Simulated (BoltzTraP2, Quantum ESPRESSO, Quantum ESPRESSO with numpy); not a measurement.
# InP: band edges, effective masses and transport, part 4 of 4

How do electrons and holes move in InP? Find the band edges, their curvature and the transport coefficients against doping.

Quantum ESPRESSO 7.5; DFT PBEsol, scalar-relativistic, plane waves, PseudoDojo norm-conserving pseudopotentials.

So far, gap on the ground-state mesh (eV): step 2 (a first look on a coarse mesh) 0.611; step 3 (ground state) 0.613.

The database entry behind the starting cell differs from later determinations by our own check (0.1 to 0.3 % short, probably kX units), so it need not match the best structure at ambient conditions.

**6. Transport from the interpolated bands**

Boltzmann transport with one relaxation time: doping only moves the chemical potential, and τ drops out of the Seebeck and Hall coefficients.

This step: DFT PBEsol, scalar-relativistic, plane waves, PseudoDojo norm-conserving pseudopotentials (Quantum ESPRESSO with numpy post-processing).

Numbers from this step:

```yaml
hole_density_of_states_mass_at_300_k: 1.36 m_e, all valleys
electron_density_of_states_mass_at_300_k: 0.0607 m_e, all valleys; rough where light
gap_used: 0.6134 eV
```

Rigid bands, constant relaxation time; rows that the mesh does not resolve are left out; x, y and z agree. Transport, by row, the first 40 of 42 rows:

```csv
T (K),"doping (cm^-3, + holes)",mu - E_VBM (eV),S x (uV/K),sigma/tau x (1/(Ω m s)),kappa_e/tau x (W/(m K s)),S² sigma/tau x (W/(m K² s)),"R_H, B along z (cm³/C)",Lorenz number (1e-8 V²/K²),conductivity mass (m_e),minority/majority carriers,mean S with tau ~ 1/DOS (uV/K)
300,-1.00e21,1.664,-37.6,1.01e20,7.49e14,1.43e11,-0.00496,2.48,0.28,4.50e-30,5.5
300,-3.00e20,1.48,-50.7,3.43e19,2.62e14,8.82e10,-0.0177,2.55,0.246,1.80e-26,17.2
300,-1.00e20,1.284,-18,1.42e19,1.07e14,4.59e9,-0.0594,2.52,0.199,1.10e-22,9.7
300,-3.00e19,1.016,-25.1,6.74e18,4.90e13,4.26e9,-0.207,2.42,0.125,1.10e-17,-10.3
300,1.00e17,0.1547,752,6.10e15,3.31e10,3.45e9,74,1.81,0.462,7.40e-8,696.3
300,1.00e18,0.0949,553.7,6.11e16,3.31e11,1.87e10,7.39,1.81,0.461,7.30e-10,498.4
300,3.00e18,0.0661,459.3,1.84e17,9.94e11,3.87e10,2.46,1.81,0.461,8.00e-11,404.7
300,1.00e19,0.0336,356.5,6.15e17,3.32e12,7.81e10,0.729,1.8,0.458,6.80e-12,304.3
300,3.00e19,0.0013,264.1,1.87e18,1.01e13,1.30e11,0.237,1.8,0.453,6.50e-13,218.3
300,1.00e20,-0.0428,166.4,6.36e18,3.53e13,1.76e11,0.0666,1.85,0.443,3.60e-14,134.1
300,3.00e20,-0.1062,89,1.89e19,1.19e14,1.50e11,0.0207,2.1,0.448,1.00e-15,63.1
300,1.00e21,-0.2399,43.7,5.70e19,4.04e14,1.09e11,0.00561,2.36,0.494,1.70e-18,25.1
600,-1.00e21,1.647,-72.5,9.84e19,1.44e15,5.17e11,-0.00497,2.45,0.286,1.80e-15,2.3
600,-3.00e20,1.457,-90.3,3.40e19,5.90e14,2.77e11,-0.0178,2.9,0.249,2.40e-13,48.1
600,-1.00e20,1.263,-50.5,1.42e19,2.59e14,3.61e10,-0.06,3.05,0.199,3.00e-11,22.3
600,-3.00e19,1.004,-52.4,6.55e18,9.31e13,1.80e10,-0.211,2.37,0.129,1.50e-8,-10.1
600,-1.00e19,0.8272,-87.6,2.91e18,3.80e13,2.24e10,-0.64,2.17,0.0967,1.40e-6,-30.8
600,-1.00e18,0.6182,-233.6,3.70e17,4.18e12,2.02e10,-6.38,1.89,0.0763,7.90e-4,-179.3
600,-1.00e17,0.4917,-398.2,4.21e16,1.15e12,6.68e9,-56.8,4.57,-,0.083,-363.7
600,1.00e17,0.363,321.9,1.03e16,3.06e12,1.07e9,-56.7,49.5,-,0.085,-550.9
600,1.00e18,0.2484,624.5,6.20e16,1.14e12,2.42e10,6.14,3.06,0.455,0.001,74.6
600,3.00e18,0.1913,538,1.85e17,2.10e12,5.35e10,2.15,1.89,0.457,1.10e-4,411.1
600,1.00e19,0.1281,435.5,6.16e17,6.50e12,1.17e11,0.645,1.76,0.458,9.90e-6,383.7
600,3.00e19,0.0686,341.6,1.85e18,1.95e13,2.16e11,0.214,1.76,0.458,1.00e-6,297.6
600,1.00e20,-0.0031,240.7,6.14e18,6.68e13,3.56e11,0.0629,1.81,0.459,7.80e-8,199.9
600,3.00e20,-0.086,155.1,1.81e19,2.12e14,4.36e11,0.0201,1.95,0.467,5.30e-9,117.1
600,1.00e21,-0.2305,83.7,5.63e19,7.43e14,3.95e11,0.00549,2.2,0.5,9.60e-11,51.6
900,-3.00e20,1.42,-124.1,3.33e19,9.43e14,5.13e11,-0.0181,3.15,0.254,8.70e-9,52.8
900,-1.00e20,1.224,-92.1,1.41e19,4.58e14,1.19e11,-0.0614,3.62,0.2,3.30e-7,24.4
900,-3.00e19,0.9794,-86,6.23e18,1.47e14,4.61e10,-0.217,2.63,0.136,2.60e-5,-19.2
900,-1.00e19,0.7992,-129.2,2.69e18,5.36e13,4.49e10,-0.658,2.21,0.105,7.80e-4,-59.3
900,-3.00e18,0.6577,-202.1,9.44e17,2.02e13,3.86e10,-2.14,2.38,0.091,0.016,-139.6
900,-1.00e18,0.5664,-253,3.84e17,1.70e13,2.46e10,-5.38,4.91,-,0.14,-216.3
900,-1.00e17,0.4947,-209.5,1.87e17,2.62e13,8.21e9,-9.86,15.6,-,0.8,-285.9
900,1.00e17,0.4768,-163.7,1.61e17,2.97e13,4.32e9,-10.6,20.5,-,0.8,-303.5
900,1.00e18,0.4104,168.5,1.28e17,3.71e13,3.63e9,-6.18,32.3,-,0.15,-365
900,3.00e18,0.3357,466.7,2.05e17,2.54e13,4.47e10,0.406,13.7,0.422,0.022,-372.9
900,1.00e19,0.2431,473.5,6.03e17,1.72e13,1.35e11,0.551,3.17,0.468,0.002,-45
900,3.00e19,0.1559,390.7,1.79e18,3.13e13,2.73e11,0.2,1.95,0.474,2.20e-4,253.8
900,1.00e20,0.0549,290.3,5.92e18,9.80e13,4.98e11,0.0597,1.84,0.476,1.80e-5,236.1
```

Mean of the diagonal. Table of Seebeck coefficient by p-type doping:

```csv
p-type doping (cm^-3),300 K (μV/K),600 K (μV/K),900 K (μV/K)
1.0e17,752,322,-164
1.0e18,554,624,168
3.0e18,459,538,467
1.0e19,356,436,474
3.0e19,264,342,391
1.0e20,166,241,290
3.0e20,89,155,202
1.0e21,43.7,83.7,119
```

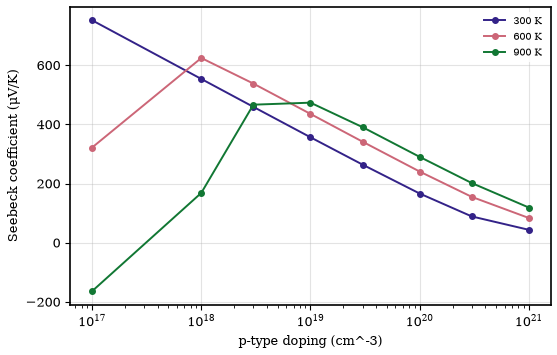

Seebeck coefficient against p-type doping.

The density of states by energy, zero at the valence-band maximum; read off at these points:

```csv
energy (eV),density of states (states/eV/cell)
-1.500,1.61
-1.420,1.61
-1.250,1.53
-1.140,1.62
-1.000,1.56
-0.750,0.848
-0.500,0.552
-0.250,0.343
0.000,0.017
0.250,0
0.500,0
0.750,0.0015
1.000,0.006
1.250,0.017
1.500,0.113
1.750,0.486
2.000,0.759
2.060,0.869
```

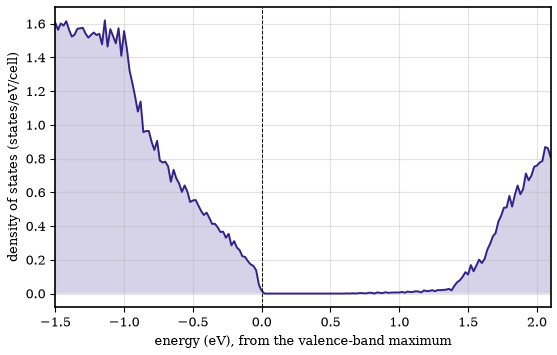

Density of states, plotted against energy.

The hot, lightly doped rows show conduction by both carriers. Its onset is set by the gap, which a semilocal level does not get right.

Settings: bands on 20×20×20 points, 1607 star functions (5 a point), sums on 120×120×120; no shift of the gap.

The thermal density-of-states mass of electrons, 0.061 mₑ, differs from 0.048 mₑ from the curvature and the valley count: the sum on the mesh is rough for so light a band.

**7. The same bands in BoltzTraP2**

A public code on the same bands checks the own sums.

This step: DFT PBEsol, scalar-relativistic, plane waves, PseudoDojo norm-conserving pseudopotentials; rigid bands, constant relaxation time (BoltzTraP2 26.3.1).

Command:

```
$ btp2 -vv -n 8 interpolate -m 3 -e -0.1 -E 0.1 x.save
$ btp2 -vv -n 8 integrate interpolation.bt2 300:801:250
```

Numbers of over 12 decimals in the logs are rounded to 6 here.

The log of the run:

```text
[... loader messages cut ...]
INFO    │ successfully loaded a Quantum ESPRESSO calculation
INFO    │ Fermi energy: 0.258746
INFO    │ Number of independent second-order linear response tensors: 1
INFO    │ Nvalence (before BANDANA) = 18
INFO    │ BANDANA output
INFO    │ 6 0.045081 0.258746 True
INFO    │ 7 0.132109 0.258746 True
INFO    │ 8 0.149865 0.258746 True
INFO    │ 9 0.281288 0.413090 True
INFO    │ 10 0.338196 0.446460 True
INFO    │ Nvalence (after BANDANA chops off low and high lying bands) = 6.0
INFO    │ there are 256 irreducible k points in the input
INFO    │ 768 irreducible k points have been requested
INFO    │ 48 unique rotations
INFO    │ 36864 total k points in the sphere
INFO    │ 940 irreducible k points have been generated
INFO    │ the interpolation took 0.316 s
INFO    │ about to save the results to <dir>
INFO    │ saving the results took 0.046 s
INFO    │ successfully loaded a BT2 calculation
INFO    │ Fermi energy: 0.258746
INFO    │ sucessfully loaded interpolation.bt2
INFO    │ rebuilding the bands took 0.228 s
INFO    │ computing the DOS took 0.193 s
INFO    │ smoothing the DOS took 0.000627 s
INFO    │ Temperatures: [300. 550. 800.]
INFO    │ Fermi level from DFT: 0.258746
INFO    │ Refined Fermi level: 0.270049
INFO    │ Intrinsic chemical potential for each T: [0.27004943 0.27004943 0.27584963]
INFO    │ Chemical potentials: [0.06865528 0.06913027 0.06960525 0.07008024 0.07055522 0.07103021
INFO    │  ...
INFO    │ computing the FD moments took 0.199 s
INFO    │ trace output file: interpolation.trace
INFO    │ conductivity/seebeck output file: interpolation.condtens
INFO    │ Hall coefficient output file: interpolation.halltens
INFO    │ JSON output file: interpolation.btj
```

The job ended after 4 s (8 threads of Arm Neoverse V2, shared host; peak memory 0.33 GiB).

Resolved: 1.6 or more steps of the interpolation mesh to the thermal or Fermi wavevector, and some 400 points in the thermal shell; interpolated between the rows of .condtens and .halltens to the stated doping; x, y and z agree. Transport, by row:

```csv
T (K),"doping (cm^-3, + holes)",mu - E_VBM (eV),S x (uV/K),sigma/tau x (1/(Ω m s)),kappa_e/tau x (W/(m K s)),"R_H xyz, B along z (cm³/C)",resolved by the mesh
300,-1.00e21,1.665,-46.6,1.07e20,6.77e14,-0.00454,no
300,-3.00e20,1.479,-51.1,3.24e19,2.79e14,-0.0186,no
300,-1.00e20,1.284,-2.3,1.54e19,1.02e14,-0.0572,no
300,-3.00e19,1.024,-84.8,6.27e18,4.36e13,-0.21,no
300,-1.00e19,0.8534,-80,3.23e18,2.03e13,-0.593,no
300,-1.00e18,0.6634,-183.8,5.40e17,9.25e11,-4.65,no
300,1.00e18,0.0955,564.8,5.81e16,3.09e11,5.46,no
300,1.00e19,0.0342,367.2,5.88e17,3.10e12,0.547,no
300,3.00e19,0.0019,273.7,1.81e18,9.41e12,0.184,no
300,1.00e20,-0.042,171.6,6.36e18,3.37e13,0.0588,no
300,3.00e20,-0.1055,88.6,1.94e19,1.18e14,0.0242,no
300,1.00e21,-0.2393,45.1,5.66e19,4.07e14,0.00509,no
550,-1.00e21,1.65,-69,9.94e19,1.31e15,-0.00493,yes
550,-3.00e20,1.462,-82.6,3.38e19,5.36e14,-0.0179,no
550,-1.00e20,1.27,-45.7,1.46e19,2.23e14,-0.0583,no
550,-3.00e19,1.008,-53.1,6.42e18,9.00e13,-0.214,no
550,-1.00e19,0.8337,-98.8,2.92e18,3.35e13,-0.638,no
550,-1.00e18,0.6248,-220.9,3.99e17,3.07e12,-5.98,no
550,1.00e18,0.2218,623.8,6.16e16,7.08e11,5.97,yes
550,1.00e19,0.1114,428.2,6.16e17,5.72e12,0.608,yes
550,3.00e19,0.0564,333.9,1.85e18,1.73e13,0.204,yes
550,1.00e20,-0.0104,231.7,6.22e18,6.03e13,0.0624,yes
550,3.00e20,-0.0898,144.7,1.84e19,1.97e14,0.021,no
550,1.00e21,-0.2321,77.9,5.65e19,6.92e14,0.00539,yes
800,-1.00e21,1.631,-94.1,9.63e19,1.86e15,-0.00498,yes
800,-3.00e20,1.433,-112.5,3.35e19,8.40e14,-0.018,yes
800,-1.00e20,1.24,-80.5,1.42e19,3.86e14,-0.0602,no
800,-3.00e19,0.9902,-72.1,6.36e18,1.29e14,-0.216,no
800,-1.00e19,0.8109,-120.6,2.74e18,4.69e13,-0.657,no
800,-1.00e18,0.5786,-258.1,3.60e17,8.23e12,-6.1,no
800,1.00e18,0.3602,405.4,8.12e16,1.68e13,-2.51,yes
800,1.00e19,0.2038,468,6.06e17,1.05e13,0.588,yes
800,3.00e19,0.1257,377.1,1.81e18,2.61e13,0.201,yes
800,1.00e20,0.0346,275.5,6.02e18,8.68e13,0.0604,yes
800,3.00e20,-0.0638,187,1.78e19,2.72e14,0.0198,yes
800,1.00e21,-0.2196,107.5,5.57e19,9.46e14,0.00539,yes
```

**8. Outcome**

```json
{
 "gap": "0.613 eV, direct",
 "valence-band maximum": "Γ",
 "conduction-band minimum": "Γ",
 "electron masses (mₑ)": "0.0484, 0.0484, 0.0484",
 "hole masses along [100], from the top branch down (mₑ)": "0.425, 0.425, 0.0481",
 "hole masses along [111], from the top branch down (mₑ)": "0.96, 0.96, 0.0428",
 "Seebeck coefficient at 300 K, p-type 1e19 cm⁻³ (x, y, z)": "356, 356, 356 µV/K"
}
```

**Reading.** InP has a direct gap of 0.61 eV at this level, from Γ to Γ, with conductivity masses of 0.048 mₑ (from the curvature) for electrons and 0.46 mₑ (thermal average) for holes. The conduction valley is nearly isotropic. It turns non-parabolic quickly (1.7 per eV), so the mass rises with filling. The valence top is 3-fold degenerate, so holes have several branches whose masses depend on direction. Spin–orbit coupling, left out here, would split a branch off, which lowers the hole density of states and the p-type Seebeck coefficient. At 1e20 cm⁻³ and 300 K the power factor over τ is larger for holes, by a factor of 38; equal relaxation times are assumed, which favours heavy bands. At low doping and high temperature, carriers excited across this gap cut the Seebeck coefficient and raise the Lorenz number. In a two-band k·p picture mₑ/m* = 1 + E_P/E_g, which gives a Kane energy of 12 eV: the mass scales with the gap, so a level that opens the gap makes the electrons heavier. Between 1e17 and 1e18 cm⁻³ the Seebeck coefficient of holes falls by 198 µV/K, the (k/e) ln 10 = 198 µV/K a decade of a non-degenerate gas. The Lorenz number goes from 1.81 there (1.86 for one parabolic band at constant τ) to 2.36 at 1e21 cm⁻³, near the degenerate limit of 2.44, in 1e-8 V²/K². Semilocal functionals usually give gaps that are too small, and light masses that are too light along with them. Spin–orbit coupling is left out, which can shift and split bands of the heavier elements.

[Launcher and loader lines and one remark on files are left out of these logs.]

[Logs are printed without paths, hosts, clocks, repeated set-up lines and the standing remarks that a program may print on its own settings, such as how far it seeks lower states.]

[Hosts, paths, dates, database ids (printed as entryN), source tags and the programs' standing remarks are cut or masked in the printed files.]
